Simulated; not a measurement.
# The cluster Al₂B₂: geometry, orbitals and charge

Aim: characterise the cluster Al₂B₂ as a singlet: its structure, frontier levels and distribution of charge.

Method: RKS PBE0-D4/def2-TZVP; program: unnamed code, Gaussian basis.

The runs, in order: a search for the lowest solution at PBE0-D4/def2-SVP; a single point at PBE0-D4/def2-TZVP.

**1. The structure**

The singlet was relaxed beforehand with PBE0-D4/def2-TZVP. At that level it is the lowest of the isomers that a small search found.

4 atoms, charge 0, spin multiplicity 1.

Atoms are counted from 1 here; the program's logs count them from 0.

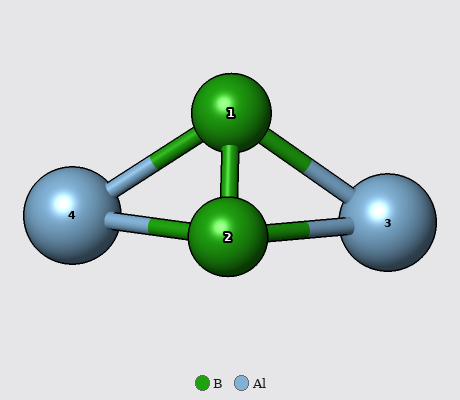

The structure; boron green, aluminium light blue; atoms are numbered from 1 in the order of the file.

Geometry (Å):

```xyz
4
Al2B2
B    -0.01734   -0.73286    0.56681
B     0.01809    0.74697    0.54819
Al   -1.70744    0.03405   -0.55999
Al    1.70669   -0.04814   -0.55501
```

Bonds by kind at the end (by distance):

```csv
bond,count,shortest (Å),longest (Å)
Al–B,4,2.168,2.171
B–B,1,1.480,1.480
```

**2. Searching for the lowest solution, PBE0-D4/def2-SVP**

start.molden holds the orbitals of an earlier run on this state, given as this run's starting guess.

The input, in.yaml:

```yaml
crystal:
  periodic: [false, false, false]
  atoms:
    - {symbol: B, position_ang: [-0.017343, -0.732863, 0.566813]}
    - {symbol: B, position_ang: [0.018092, 0.746967, 0.548190]}
    - {symbol: Al, position_ang: [-1.707438, 0.034048, -0.559990]}
    - {symbol: Al, position_ang: [1.706689, -0.048142, -0.555012]}
basis:
  gaussian: {orbitals: def2-SVP, initial_orbitals: start.molden}
hamiltonian: {xc: pbe0, dispersion: d4}
output: {orbitals: {seedname: orbitals}}
```

The run is started by

```console
$ dft run in.yaml --threads 2 --pin off --events-out ev --progress --plain --max-ram 4352MiB
```

What it wrote:

```text
Functional definition: PBE0
  name "PBE0"
  cite "Adamo & Barone, J. Chem. Phys. 110, 6158 (1999) doi:10.1063/1.478522"
  cite "Perdew, Burke & Ernzerhof, Phys. Rev. Lett. 77, 3865 (1996) doi:10.1103/PhysRevLett.77.3865"
  parent pbe
  parameter a = 0.25
  parameter kappa = 0.804
  parameter beta = 0.06672455060314922
  exchange = (1 - a)*pbe_x(kappa = kappa, mu = beta*pi^2/3) + a*exact_x
  correlation = pbe_c(beta = beta)
604 factors; integrals over basis functions are off by at most 1.3e-3 eV
mean field evaluation 1: about -14499.9533 eV, gradient 1.2e2 eV
mean field evaluation 2: about -14515.3802 eV, gradient 2.1e1 eV
mean field evaluation 4: about -14527.3494 eV, gradient 3.6e0 eV
mean field evaluation 8: about -14527.5616 eV, gradient 1.1e-2 eV
mean field evaluation 16: about -14527.4769 eV, gradient 1.6e0 eV
mean field -14527.56161020 eV, -533.8780420399 hartree, gradient 6.7e-5 eV, S^2 0.000000; 1 other end points of the search recorded, 0 dependent functions left out
reference -14527.56163326 eV, -533.8780428875 hartree; 18, 18 occupied and 46, 46 virtual orbitals, 604 factors
Total energy: -14527.67685623 eV, -533.8822772533 hartree
```

It took 1.8 s on 2 threads of Arm Neoverse V2, shared host.

Report: HOMO -5.59 eV, LUMO -3.89 eV.

**3. Single point, PBE0-D4/def2-TZVP**

Changes to in.yaml since step 2:

```diff
@@ -8,4 +8,5 @@
 basis:
-  gaussian: {orbitals: def2-SVP, initial_orbitals: start.molden}
+  gaussian: {orbitals: def2-TZVP, initial_orbitals: start.molden}
 hamiltonian: {xc: pbe0, dispersion: d4}
-output: {orbitals: {seedname: orbitals}}
+scf: {omitted_lower_state_checks: [starts]}
+output: {forces: true, orbitals: {seedname: orbitals}}
```

Launched as before.

What it wrote (excerpt; [...] marks lines left out):

```text
Functional definition: PBE0
  name "PBE0"
  cite "Adamo & Barone, J. Chem. Phys. 110, 6158 (1999) doi:10.1063/1.478522"
  cite "Perdew, Burke & Ernzerhof, Phys. Rev. Lett. 77, 3865 (1996) doi:10.1103/PhysRevLett.77.3865"
  parent pbe
[...]
896 factors; their error is unknown
[...]
mean field -14533.60841761 eV, -534.1002581137 hartree, gradient 1.1e-5 eV, S^2 0.000000; 0 other end points of the search recorded, 0 dependent functions left out
[...]
reference -14533.60844115 eV, -534.1002589785 hartree; 18, 18 occupied and 118, 118 virtual orbitals, 896 factors
Total energy: -14533.72366411 eV, -534.1044933442 hartree
Atom 0 at    -0.017343    -0.732863     0.566813 Å, force    -0.003338     0.010292     0.002906 eV/Å
Atom 1 at     0.018092     0.746967     0.548190 Å, force    -0.002840    -0.010281     0.002850 eV/Å
Atom 2 at    -1.707438     0.034048    -0.559990 Å, force    -0.000565    -0.000107    -0.000863 eV/Å
Atom 3 at     1.706689    -0.048142    -0.555012 Å, force     0.006744     0.000095    -0.004893 eV/Å
Dipole moment:     0.002761    -0.001673    -0.128128 e Å
Checks for a lower state left out: starts
```

It took 2.2 s on 2 threads of Arm Neoverse V2, shared host.

From the report: HOMO -5.54 eV, LUMO -3.83 eV.

Mulliken charges, from this run's orbitals:

```csv
atom,value (e)
B1,-0.04
B2,-0.04
Al3,0.04
Al4,0.04
```

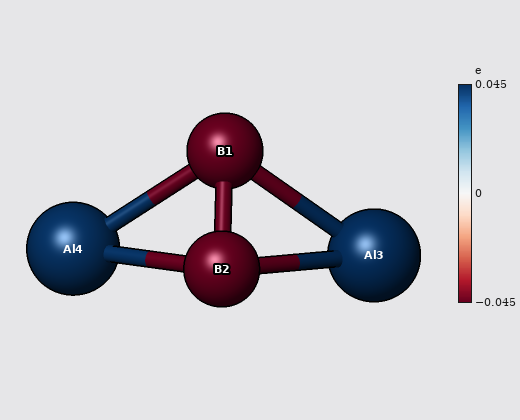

Mulliken charges, from this run's orbitals, as colours on the atoms.

Largest Mayer bond orders: B1–B2 1.57; B1–Al4 0.77; B2–Al4 0.77; B1–Al3 0.77; B2–Al3 0.77; Al3–Al4 0.27.

**4. What came out**

| quantity | value |
| --- | --- |
| point group | C2v |
| commonest bond | Al–B, 4 of mean length 2.170 Å |
| HOMO, LUMO at PBE0-D4/def2-TZVP | -5.54, -3.83 eV |

No usable vibrations, so a minimum isn't proven. Whether this spin is the lowest isn't tested here.
